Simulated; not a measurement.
# Cu interstitial in MgO: how the atoms around it move

A Cu interstitial in MgO, a crystal with space group Fm3̄m: neutral, in a supercell of 55 atoms whose total spin moment was set to 1 μB. The atoms were relaxed with r²SCAN.

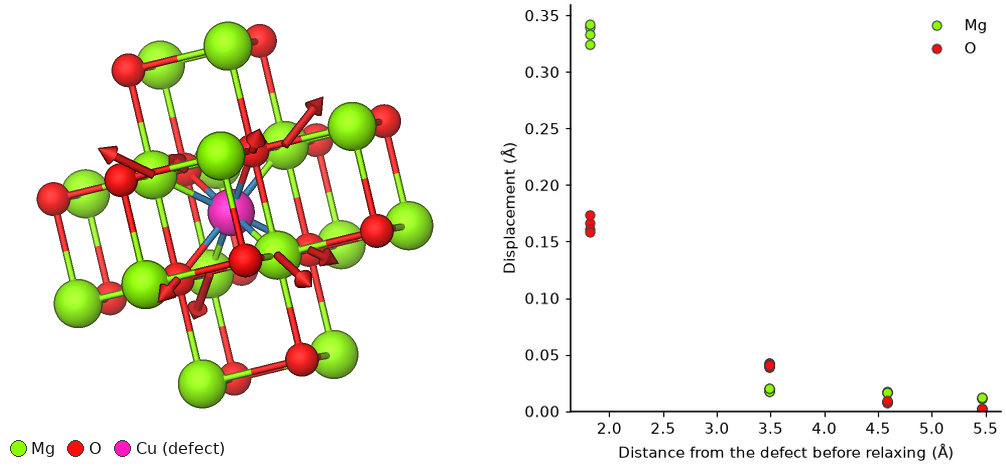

Left: the surroundings of the defect before relaxing, with arrows 4 times as long as the displacements. Right: how far each other atom moves.

The nearest neighbours of the Cu atom are four O and four Mg. Their distance from it grows from 1.82 to 2.07 Å on average. They don't all do so alike: afterwards they lie between 1.98 and 2.16 Å away. The largest displacement of another atom is 0.34 Å; beyond 4.5 Å, half the shortest distance between a defect and its periodic image, no atom moves by more than 0.02 Å.

Measured cost: 2.2 min on 4 threads of Intel Xeon 6975P-C (Granite Rapids), shared host (relaxation of atoms, r2SCAN, spin-polarised, Mg27CuO27, 55 atoms, k-mesh 1×1×1, cutoff 500 eV).
